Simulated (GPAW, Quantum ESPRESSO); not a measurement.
# The L₃ absorption edge of Rh

Rhodium (Rh), cubic, space group Fm3̄m (No. 225), a = 3.796 Å. Nearest to the absorbing atom are 12 Rh at 2.68 Å. GPAW gave the spectrum, with PBE and dipole transitions into the empty bands. One of the 13 atoms of the repeated cell carries a core hole, and the excited electron sits in the lowest empty state. The lines are broadened by a Gaussian of 2.13 eV full width that widens to 3.5 eV at 25 eV.

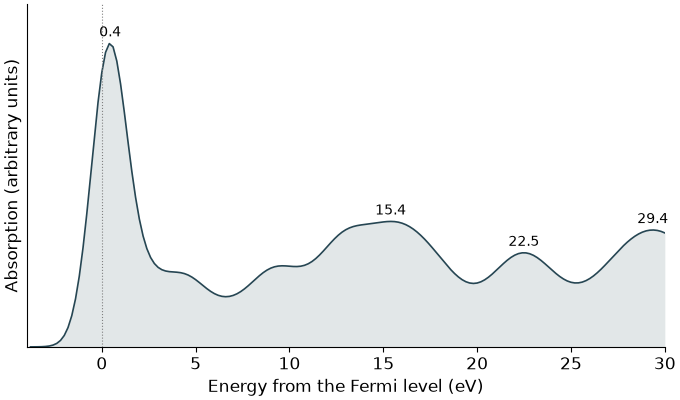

The strongest maximum lies 0.4 eV above the Fermi level, with others at 15.4 eV, 22.5 eV and 29.4 eV (41 %, 31 % and 38 % of its height). Half of the greatest height is reached at −0.7 eV. Only the L₃ part is shown: the L₂ edge isn't added. The holes repeat every 6.0 Å, close enough that they may still act on each other.

Values given without a source come from calculations.

Run times and hardware (PBE, Rh), all on 4 MPI ranks of Arm Neoverse V2, shared host:

| program | run | atoms | k-mesh | cutoff | spectrum's k-mesh | empty bands | core hole | wall time |
| --- | --- | --- | --- | --- | --- | --- | --- | --- |
| Quantum ESPRESSO's pw.x | SCF | 1 | 12×12×12 | 55 Ry | – | – | – | 2.7 s |
| GPAW | core-level spectrum | 13 | 3×3×3 | 500 eV | 4×4×4 | 174 | XCH | – |

[This study's Quantum ESPRESSO runs used version 7.5.]
